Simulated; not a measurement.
# YbGa15P16: single-point calculation (part 1 of 2)

The run: single-point calculation of YbGa15P16 (defect cell, 32 atoms in the cell). Method and program: DFT PBE+U, scalar-relativistic, plane waves, PAW, Ueff = 6 eV on Yb f, spin-polarised.

The structure derives from a Materials Project entry. It belongs to a series of runs on one base structure; here: search for the state of the open shells. Figures and captions count atoms from 1; the log counts them from 0 in places.

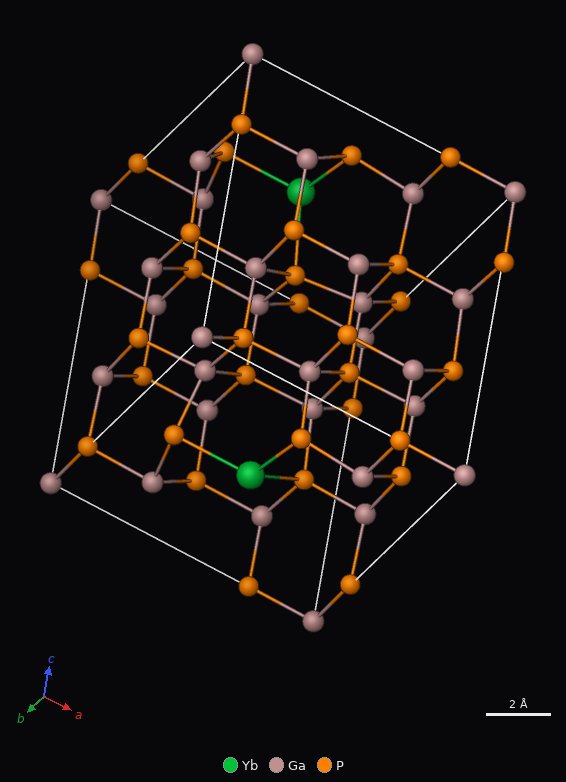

Fig. 1: The structure as given in the input (ball-and-stick view of the cell of the calculation, seen at an oblique angle). An atom can appear more than once, as a periodic image. Near neighbours in the periodic cell (some may lie outside the picture): Yb has 4 P at 2.78 Å; Ga has 4 P at 2.30 to 2.39 Å; P has 3 Ga at 2.30 to 2.35 Å and 1 Yb at 2.78 Å; P has 4 Ga at 2.36 to 2.39 Å.

## Input file
```yaml
crystal:
  lattice:
    - [-5.5051169769, 5.5051169769, 5.5051169769]
    - [5.5051169769, -5.5051169769, 5.5051169769]
    - [5.5051169769, 5.5051169769, -5.5051169769]
  atoms:
    - { symbol: Yb, position: [0.4724870812, 0.4999952448, -4.7769e-06], spin: 1.0 }
    - { symbol: Ga, position: [0.5037042518, 0.7502565201, 0.7458851698] }
    - { symbol: Ga, position: [0.499359351, -0.0015508384, 0.498449152] }
    - { symbol: Ga, position: [0.7530928687, 0.2463053628, 6.223e-07] }
    - { symbol: Ga, position: [0.5037042558, 0.2458851827, 0.2502565285] }
    - { symbol: Ga, position: [0.7530928828, 0.5000006182, 0.746305366] }
    - { symbol: Ga, position: [0.7578191216, 0.754115467, 0.5043702419] }
    - { symbol: Ga, position: [0.0009111095, 0.001550739, -7.681e-07] }
    - { symbol: Ga, position: [0.7578191219, 0.0043702324, 0.2541154759] }
    - { symbol: Ga, position: [-0.0110228996, 0.2396359417, 0.7396359429] }
    - { symbol: Ga, position: [0.0009111398, 0.4999992474, 0.5015507528] }
    - { symbol: Ga, position: [0.2493424372, 0.7603660261, 7.261e-07] }
    - { symbol: Ga, position: [0.0067856458, 0.7536953911, 0.2536953969] }
    - { symbol: Ga, position: [0.2534485534, -0.0043710883, 0.7497449444] }
    - { symbol: Ga, position: [0.2534485448, 0.2497449383, 0.4956288979] }
    - { symbol: Ga, position: [0.2493424455, 0.5000007228, 0.2603660382] }
    - { symbol: P, position: [0.1812255453, 0.500001554, 1.5637e-06] }
    - { symbol: P, position: [0.2517014894, 0.7459359924, 0.7473128885] }
    - { symbol: P, position: [0.2547455316, 0.0020624965, 0.5020624924] }
    - { symbol: P, position: [0.5042267447, 0.2203547955, 8.805e-07] }
    - { symbol: P, position: [0.251701469, 0.2473128676, 0.2459359677] }
    - { symbol: P, position: [0.5042267512, 0.5000008705, 0.7203547713] }
    - { symbol: P, position: [0.5043891719, 0.7526879666, 0.4986241019] }
    - { symbol: P, position: [0.7526848538, -0.0020619225, 3.745e-07] }
    - { symbol: P, position: [0.5043891704, -0.0013758925, 0.2526879557] }
    - { symbol: P, position: [0.7453633386, 0.2473611212, 0.7473611251] }
    - { symbol: P, position: [0.7526848804, 0.5000003752, 0.4979380861] }
    - { symbol: P, position: [-0.0019971145, 0.7526395125, 5.543e-07] }
    - { symbol: P, position: [0.7838660748, 0.7796412038, 0.2796412144] }
    - { symbol: P, position: [0.0057652039, 0.0013765278, 0.7540628677] }
    - { symbol: P, position: [0.0057652029, 0.2540628664, 0.5013765278] }
    - { symbol: P, position: [-0.0019971124, 0.5000005484, 0.2526395122] }
  host:
    lattice:
      - [0.0, 2.7525584885, 2.7525584885]
      - [2.7525584885, 0.0, 2.7525584885]
      - [2.7525584885, 2.7525584885, 0.0]
    atoms:
      - { symbol: Ga, position: [0.0, 0.0, 0.0] }
      - { symbol: P, position: [0.25, 0.25, 0.25] }
basis:
  ecutwfc: 420
  xc_grid: 2
kpoints:
  mp_grid: { grid: [1, 1, 1], shift: [0.0, 0.0, 0.0] }
hamiltonian:
  xc: pbe
  hubbard: { sites: [{ species: Yb, l: f, u_eff: 6.0 }] }
scf:
  occupations: { method: gaussian, width: 0.02 }
output:
  forces: true
  stress: false
  eigenvalues: true
  populations: true
  hubbard: { sites: [{ species: Yb, l: f }] }
magnetization:
  spin_polarized: true
```

Hardware: 8 threads of Arm Neoverse V2, 24 GiB of memory available, shared host.

Launch command:
```bash
dft run input.yaml --threads 8 --pin off --max-ram 16384MiB --backend cpu --events-out ev --progress --plain --runs-dir out
```

## The program's output
```
Warning: the atoms were moved onto the symmetric positions of the space group found under crystal.symmetry.tolerance 1.0e-5 (fractional; no operation is sought that the atoms, as they stand in a round, miss by more than twice it, and no atom is moved by as much as it), and the run uses the moved positions. Before a round's move an operation carried an atom to 7.47e-5 Å from where it should land, the largest such distance. Atom 0 (counting from 0) moved farthest, by 4.28e-5 Å; the longest move in fractions of the cell, of whichever atom, is 0.74 of the tolerance, in 1 round. To run the atoms as typed, lower crystal.symmetry.tolerance until the operations that they miss are no longer found, or set crystal.symmetry.detect: false (a key that needs symmetry detection or time reversal refuses this as the deck is read). The positions used, in the order of the run's atom list: position: [0.47249025856666665, 0.5, 1.3138046803453185e-17]; position: [0.5037038372833333, 0.7502554495500001, 0.7458845560833334]; position: [0.4993600361666667, -0.001551031783333273, 0.4984489682166666]; position: [0.7530917943500001, 0.2463049048500001, 2.2564570594327886e-17]; position: [0.5037038372833333, 0.24588455608333343, 0.25025544955]; position: [0.7530917943500001, 0.5000000000000001, 0.74630490485]; position: [0.7578192812000001, 0.7541154439166667, 0.5043708934666666]; position: [0.000911067950000041, 0.0015510317833334227, 5.817870613634538e-17]; position: [0.7578192812000001, 0.004370893466666771, 0.2541154439166667]; position: [-0.011023360399999975, 0.2396348674833334, 0.7396348674833333]; position: [0.000911067950000041, 0.5, 0.5015510317833334]; position: [0.2493417721166667, 0.7603651325166667, 2.697836332951899e-18]; position: [0.006786889499999995, 0.7536950951500001, 0.25369509515]; position: [0.2534483877333334, -0.004370893466666608, 0.74974455045]; position: [0.2534483877333334, 0.24974455045000007, 0.49562910653333336]; position: [0.2493417721166667, 0.5000000000000001, 0.26036513251666665]; position: [0.1812245060666667, 0.5000000000000001, -1.9262869253155126e-17]; position: [0.25170167518333336, 0.7459364188500001, 0.7473128592166667]; position: [0.25474636740000006, 0.002062235233333411, 0.5020622352333334]; position: [0.5042258287, 0.2203558274000001, -1.0763307217764498e-18]; position: [0.25170167518333336, 0.24731285921666674, 0.24593641884999998]; position: [0.5042258287, 0.5000000000000001, 0.7203558274]; position: [0.5043888159666667, 0.7526871407833334, 0.4986235596333334]; position: [0.7526841321666667, -0.0020622352333332303, 2.303726791845499e-17]; position: [0.5043888159666667, -0.0013764403666665526, 0.2526871407833334]; position: [0.7453633623333333, 0.2473608832666667, 0.7473608832666666]; position: [0.7526841321666667, 0.5000000000000001, 0.4979377647666667]; position: [-0.0019975209333333065, 0.7526391167333334, 4.6685643638574354e-18]; position: [0.7838700013000001, 0.7796441726000001, 0.27964417259999996]; position: [0.005765256333333368, 0.0013764403666667654, 0.75406358115]; position: [0.005765256333333368, 0.25406358115000005, 0.5013764403666667]; position: [-0.001997520933333258, 0.5000000000000001, 0.25263911673333345];
Yb: projections on atomic orbitals take those of the free atom [Kr 4d10] 4f14 5s2 5p6 5d0 6s2, of charge +0.00 (hamiltonian.pseudopotentials.projection_atoms); the dataset's partial waves leave at most 1.5e-4 of an orbital's norm unspanned inside its sphere
Ga: projections on atomic orbitals take those of the free atom [Ar] 3d10 4s2 4p1, of charge +0.00 (hamiltonian.pseudopotentials.projection_atoms); the dataset's partial waves leave at most 1.1e-6 of an orbital's norm unspanned inside its sphere
P: projections on atomic orbitals take those of the free atom [Ne] 3s2 3p3, of charge +0.00 (hamiltonian.pseudopotentials.projection_atoms); the dataset's partial waves leave at most 1.0e-7 of an orbital's norm unspanned inside its sphere
Engine: dft, aarch64-unknown-linux-gnu
Pseudopotentials: kind: paw
Pseudopotential: Yb, paw, valence charge 24, recommended cutoff 420 eV (normal), Yb.paw
Pseudopotential: Ga, paw, valence charge 13, recommended cutoff 420 eV (normal), Ga.paw
Pseudopotential: P, paw, valence charge 5, recommended cutoff 420 eV (normal), P.paw
Functional definition: PBE
  parameter kappa = 0.804
  parameter beta = 0.06672455060314922
  exchange = pbe_x(kappa = kappa, mu = beta*pi^2/3)
  correlation = pbe_c(beta = beta)
Crystal: 32 atoms, lattice volume = 667.359 Å³
Basis set: ecut = 420 eV, 13067 PW (Γ), exchange–correlation on 128×128×128 points (8 copies of the dense FFT grid, shifted against one another)
Bands: 182, of which v1, the nominal top of the filled ones, is band 150 counted from 1 (149 counted from 0)
Symmetry: 6 space group operations
Space group: R3m (ITA 160), of the structure as read, at distance tolerance 8.7e-5 Å
Magnetic group: BNS 160.65 (UNI 1295), of the structure as read, at distance tolerance 8.7e-5 Å
k-points: 1
Non-local potential: Yb, projectors of the file, l = 0: 3, l = 1: 2, l = 2: 2, l = 3: 3
Non-local potential: Ga, projectors of the file, l = 0: 2, l = 1: 2, l = 2: 3, l = 3: 1
Non-local potential: P, projectors of the file, l = 0: 2, l = 1: 2, l = 2: 2
PAW form: soft (Blöchl's): semilocal exchange-correlation on the pseudo side does not see the compensation charge
PAW one-centre angular grid: Yb, 590 points (default); XC on 64 Gauss nodes
PAW one-centre angular grid: Ga, 590 points (default); XC on 64 Gauss nodes
PAW one-centre angular grid: P, 110 points (default); XC on 64 Gauss nodes
Initial density: superposition of atomic densities (chi_scale 0.1, normalization cell)
Starting moments: Σ|m| = 1 μB on 1 of 32 sites
Initial wavefunctions: pseudopotential atomic-orbital guess
Functional: x = pbe(κ = 0.804, μ = 0.2195149727645171), c = pbe(β = 0.06672455060314922)
SCF iter   1: F=—  HF=-82645.077132 eV  |F-HF|=—  |Δ(HF+E_count)|=         —  Δρ=2.97e-2 (↑2.47e-2 ↓2.97e-2)  dr2=1.97e1  dr2_m=1.04e0  M=0.349 μB ∫|m|=0.366 μB  β_m=0.30  ethr=3.10e-3  ⟨swp⟩=7.0  Hψ=1480  notcnv=0  defer=6
preconditioner: auto → Kerker (q_TF=auto, 2.387 Å⁻¹)  [metal: Δε(μ)=0.013 eV  Ē_g=13.077 eV  σ=0.020 eV  W_gap=0.35  n_scr=140 (ndim 8)  ℏωp=24.8 eV  f_vac=0.000  D(μ)=50.94/eV (n_scr^D=602)]
spin=Collinear: Kerker preconditioning applied to the charge; magnetization (m = ρ↑ − ρ↓) channel mixes plain (no charge-response kernel on spin).
SCF iter   2: F=—  HF=-82642.490392 eV  |F-HF|=—  |Δ(HF+E_count)|=    2.59e0  Δρ=1.98e-2 (↑1.98e-2 ↓1.94e-2)  dr2=1.06e1  dr2_m=3.96e-1  M=0.837 μB ∫|m|=0.853 μB  β_m=0.30  ethr=3.10e-3  ⟨swp⟩=2.0  Hψ=463  notcnv=0  defer=50
preconditioner: auto → Resta (q_TF=auto, 2.387 Å⁻¹)  ε∞=4.5  [insulator: Δε(μ)=0.039 eV  Ē_g=13.239 eV  σ=0.020 eV  W_gap=0.84  n_scr=140 (ndim 8)  ℏωp=24.8 eV  f_vac=0.000  D(μ)=21.56/eV (n_scr^D=140)  ε∞_Penn≈4.5]
spin=Collinear: Resta preconditioning applied to the charge; magnetization (m = ρ↑ − ρ↓) channel mixes plain (no charge-response kernel on spin).
SCF iter   3: F=—  HF=-82640.404303 eV  |F-HF|=—  |Δ(HF+E_count)|=    2.09e0  Δρ=1.33e-2 (↑5.82e-3 ↓1.33e-2)  dr2=1.78e0  dr2_m=3.04e-1  M=0.925 μB ∫|m|=0.953 μB  β_m=0.30  ethr=3.10e-3  ⟨swp⟩=3.0  Hψ=566  notcnv=0  defer=50
SCF iter   4: F=—  HF=-82640.032614 eV  |F-HF|=—  |Δ(HF+E_count)|=   3.72e-1  Δρ=6.87e-3 (↑4.84e-3 ↓6.87e-3)  dr2=4.63e-1  dr2_m=1.44e-1  M=0.999 μB ∫|m|=1.043 μB  β_m=0.30  ethr=5.95e-4  ⟨swp⟩=3.0  Hψ=736  notcnv=0  defer=50
SCF iter   5: F=—  HF=-82640.061539 eV  |F-HF|=—  |Δ(HF+E_count)|=   2.89e-2  Δρ=4.77e-3 (↑4.77e-3 ↓2.06e-3)  dr2=1.52e-1  dr2_m=3.90e-2  M=1.000 μB ∫|m|=1.055 μB  β_m=0.30  ethr=1.55e-4  ⟨swp⟩=3.0  Hψ=738  notcnv=0  defer=50
SCF iter   6: F=—  HF=-82640.098465 eV  |F-HF|=—  |Δ(HF+E_count)|=   3.69e-2  Δρ=3.32e-3 (↑2.22e-3 ↓3.32e-3)  dr2=2.62e-2  dr2_m=4.21e-2  M=1.000 μB ∫|m|=1.076 μB  β_m=0.30  ethr=5.07e-5  ⟨swp⟩=3.0  Hψ=711  notcnv=0  defer=50
SCF iter   7: F=—  HF=-82640.120099 eV  |F-HF|=—  |Δ(HF+E_count)|=   2.16e-2  Δρ=2.46e-3 (↑2.46e-3 ↓8.05e-4)  dr2=4.15e-2  dr2_m=1.13e-2  M=1.000 μB ∫|m|=1.091 μB  β_m=0.30  ethr=8.75e-6  ⟨swp⟩=3.0  Hψ=711  notcnv=0  defer=50
SCF iter   8: F=—  HF=-82640.120673 eV  |F-HF|=—  |Δ(HF+E_count)|=   5.74e-4  Δρ=1.63e-3 (↑1.21e-3 ↓1.63e-3)  dr2=2.11e-3  dr2_m=1.20e-2  M=1.000 μB ∫|m|=1.101 μB  β_m=0.30  ethr=8.75e-6  ⟨swp⟩=3.0  Hψ=693  notcnv=0  defer=50
SCF iter   9: F=—  HF=-82640.124416 eV  |F-HF|=—  |Δ(HF+E_count)|=   3.74e-3  Δρ=1.42e-3 (↑7.57e-4 ↓1.42e-3)  dr2=3.39e-3  dr2_m=7.08e-3  M=1.000 μB ∫|m|=1.110 μB  β_m=0.30  ethr=7.05e-7  ⟨swp⟩=2.0  Hψ=666  notcnv=0  defer=50
Mixer restart at iter 9: flushing history
spin-set hold released at iteration 9 (site moments contracting): the magnetisation degrees of freedom join the quasi-Newton model from the next iteration; the mixer history was flushed
SCF iter  10: F=—  HF=-82640.125920 eV  |F-HF|=—  |Δ(HF+E_count)|=   1.50e-3  Δρ=7.84e-4 (↑7.01e-4 ↓7.84e-4)  dr2=2.15e-4  dr2_m=3.34e-3  M=1.000 μB ∫|m|=1.117 μB  β_m=0.51  ethr=7.05e-7  ⟨swp⟩=3.0  Hψ=635  notcnv=0  defer=50
SCF iter  11: F=—  HF=-82640.130002 eV  |F-HF|=—  |Δ(HF+E_count)|=   4.08e-3  Δρ=9.73e-4 (↑2.12e-4 ↓9.73e-4)  dr2=7.50e-3  dr2_m=1.13e-3  M=1.000 μB ∫|m|=1.130 μB  β_m=0.43  ethr=7.20e-8  ⟨swp⟩=4.0  Hψ=929  notcnv=0  defer=50
SCF iter  12: F=—  HF=-82640.128106 eV  |F-HF|=—  |Δ(HF+E_count)|=   1.90e-3  Δρ=8.73e-5 (↑5.13e-5 ↓8.73e-5)  dr2=9.28e-5  dr2_m=1.70e-5  M=1.000 μB ∫|m|=1.140 μB  β_m=0.68  ethr=7.20e-8  ⟨swp⟩=4.0  Hψ=1035  notcnv=0  defer=50
SCF iter  13: F=—  HF=-82640.128456 eV  |F-HF|=—  |Δ(HF+E_count)|=   3.51e-4  Δρ=3.89e-5 (↑1.68e-5 ↓3.89e-5)  dr2=1.43e-5  dr2_m=2.80e-6  M=1.000 μB ∫|m|=1.143 μB  β_m=0.80  ethr=3.10e-8  ⟨swp⟩=2.5  Hψ=615  notcnv=0  defer=50
SCF iter  14: F=—  HF=-82640.128463 eV  |F-HF|=—  |Δ(HF+E_count)|=   6.33e-6  Δρ=1.51e-5 (↑1.18e-5 ↓1.51e-5)  dr2=3.98e-6  dr2_m=2.01e-7  M=1.000 μB ∫|m|=1.144 μB  β_m=0.90  ethr=4.78e-9  ⟨swp⟩=3.0  Hψ=615  notcnv=0  defer=50
SCF iter  15: F=—  HF=-82640.128464 eV  |F-HF|=—  |Δ(HF+E_count)|=   9.00e-7  Δρ=5.87e-6 (↑5.51e-6 ↓5.87e-6)  dr2=5.79e-7  dr2_m=1.10e-8  M=1.000 μB ∫|m|=1.144 μB  β_m=0.69  ethr=1.33e-9  ⟨swp⟩=2.5  Hψ=615  notcnv=0  defer=50
iter 16 did not close the SCF: its close was put off for a magnetic moment that had not settled (scf_convergence_deferred on its scf_iter line)
SCF iter  16: F=-82640.128463 eV  HF=-82640.128463 eV  |F-HF|=5.71e-8  |Δ(HF+E_count)|=   6.25e-7  Δρ=1.37e-6 (↑1.37e-6 ↓1.35e-6)  dr2=5.58e-8  dr2_m=1.44e-9  M=1.000 μB ∫|m|=1.144 μB  β_m=0.84  ethr=3.34e-11  ⟨swp⟩=14.0  Hψ=2402  notcnv=0
iter 17 did not close the SCF: its close was put off for a magnetic moment that had not settled (scf_convergence_deferred on its scf_iter line)
SCF iter  17: F=-82640.128463 eV  HF=-82640.128463 eV  |F-HF|=5.40e-9  |Δ(HF+E_count)|=   8.22e-8  Δρ=7.96e-7 (↑5.36e-7 ↓7.96e-7)  dr2=1.71e-8  dr2_m=8.73e-10  M=1.000 μB ∫|m|=1.144 μB  β_m=0.83  ethr=1.87e-11  ⟨swp⟩=2.5  Hψ=1349  notcnv=0
SCF iter  18: F=-82640.128463 eV  HF=-82640.128463 eV  |F-HF|=8.73e-10  |Δ(HF+E_count)|=   3.32e-9  Δρ=2.19e-7 (↑1.58e-7 ↓2.19e-7)  dr2=1.25e-9  dr2_m=3.00e-11  M=1.000 μB ∫|m|=1.144 μB  ethr=5.70e-12  ⟨swp⟩=2.0  Hψ=1158  notcnv=0
SCF 1 converged in 18 iterations: F = -82640.128463 eV  dr2 = 1.25e-9
  greatest PAW one-centre occupation: 0.996 electrons in one spin orbital (limit 2), on the Yb atom at site 0 (counted from 0), in its partial waves of l = 0
```

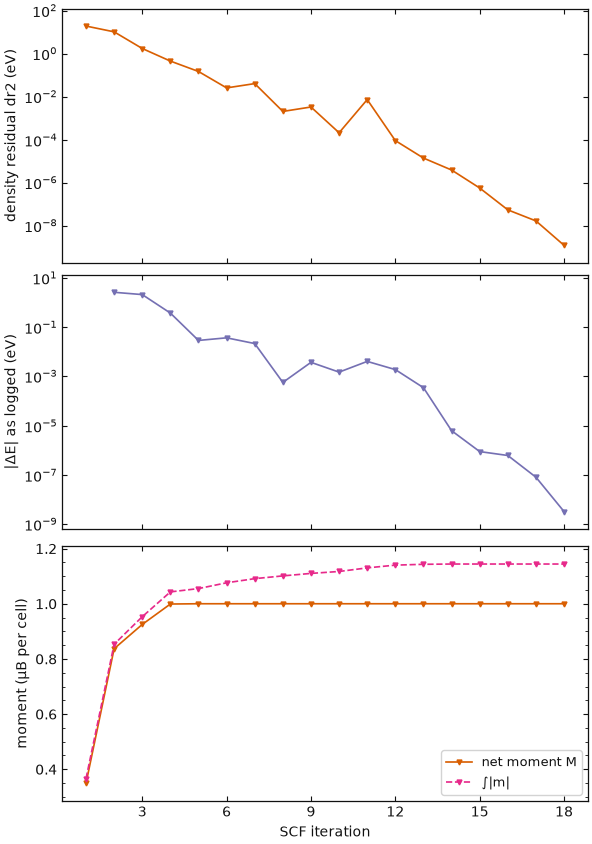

Fig. 2: Convergence of the self-consistent field: density residual dr2, size of the energy change and magnetic moment against the SCF iteration. The residual comes down, with one marked jump up, by a factor of about 30, at step 11. The net moment goes from 0.3 to 1.0 μB per cell.

```
SCF converged after 18 iterations
Magnetization: 1.0000 μB (150.0000 up, 149.0000 down)
Absolute magnetization: 1.1487 μB (∫|ρ↑−ρ↓|, with the PAW one-centre terms)
Spin contamination: 0.0017 ħ² per cell (⟨S²⟩ above its minimum at these occupations)
Per-site moments (μB) at R_I (Å): [(0.04252347199895318, 1.145619914519601), (0.0008329545512364184, 0.9563258784038716), (0.0034524883653069757, 0.9716927497260385), (0.0019549179002461277, 0.9497172599681039), (0.0008329545512363253, 0.9563258784038718), (0.001954917900246059, 0.9497172599681041), (0.0008329545512366306, 0.9563258784038714), (0.003452488365307046, 0.9716927497260377), (0.0008329545512366434, 0.9563258784038716), (0.002033411289590557, 0.968300911206614), (0.003452488365306968, 0.9716927497260379), (0.0020334112895906615, 0.9683009112066138), (0.0019549179002463124, 0.9497172599681031), (0.000832954551236775, 0.9563258784038716), (0.0008329545512362912, 0.9563258784038714), (0.0020334112895907773, 0.9683009112066137), (0.14911656973788948, 0.9683009112066137), (0.015900590414379672, 0.9736364374438988), (0.025498267082696004, 0.9716927497260385), (0.025712470994744413, 0.9497172599681039), (0.01590059041437973, 0.9736364374438988), (0.025712470994744233, 0.9497172599681041), (0.01590059041437981, 0.973636437443899), (0.02549826708269605, 0.9716927497260377), (0.015900590414379415, 0.9736364374438987), (0.03824615936934626, 0.9752780898838798), (0.025498267082695997, 0.9716927497260379), (0.0382461593693463, 0.9752780898838798), (0.025712470994744396, 0.9497172599681031), (0.015900590414379443, 0.973636437443899), (0.015900590414379627, 0.9736364374438988), (0.03824615936934614, 0.97527808988388)]
Free energy (F): -82640.128463 eV
Harris-Foulkes:  -82640.128463 eV  (|F-HF|=8.73e-10)
Internal energy: -82640.128440 eV  (E = F + TS)
E sigma→0 (E₀):  -82640.128451 eV
Entropy (-TS):   -0.000023 eV (-0.001 meV/atom)
Fermi energy:    7.274583 eV
```

Cost: the PBE+U single point behind this (32 atoms in its input) took 7.5 s of wall time on 8 threads of Arm Neoverse V2. The machine was shared, so the time is rough. The program was a development build.
